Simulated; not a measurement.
# Relaxation around a Ta interstitial in LiTaO₃

A Ta interstitial in LiTaO₃, a crystal with space group R3c: neutral, in a supercell of 81 atoms whose total spin moment was set to 1 μB. The atoms were relaxed with PBEsol.

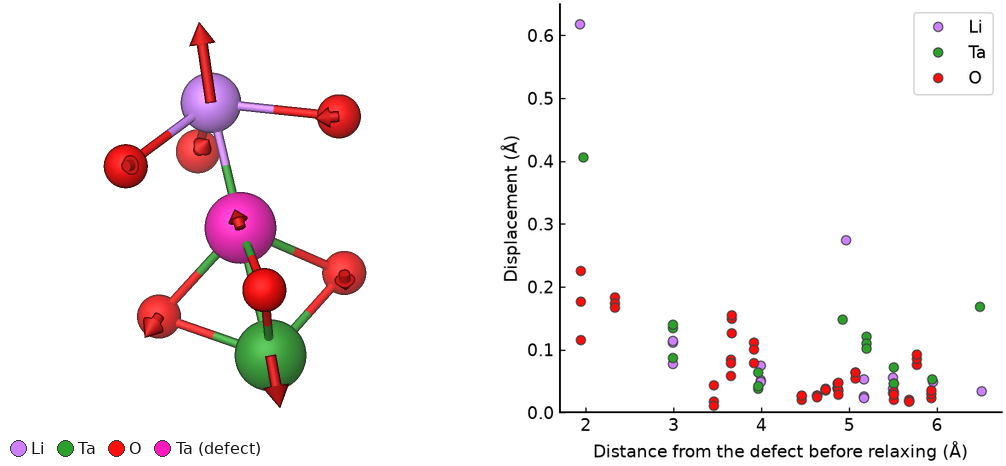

Left: the surroundings of the defect before relaxing, with arrows 2 times as long as the displacements. Right: how far each other atom moves.

The nearest neighbours of the Ta atom are one Li, three O and one Ta. Their distance from it grows from 1.94 to 2.27 Å on average. Three O from farther out come as near as that, 2.11–2.14 Å away. Ta itself leaves the site's centre by 0.16 Å. The largest displacement of another atom is 0.62 Å; beyond 5.1 Å, half the shortest distance between a defect and its periodic image, no atom moves by more than 0.17 Å.

The run (relaxation of atoms, PBEsol, spin-polarised, Li16Ta17O48, 81 atoms, k-mesh 1×1×1, cutoff 420 eV) took 5.7 min on 4 threads of Arm Neoverse V2, shared host.
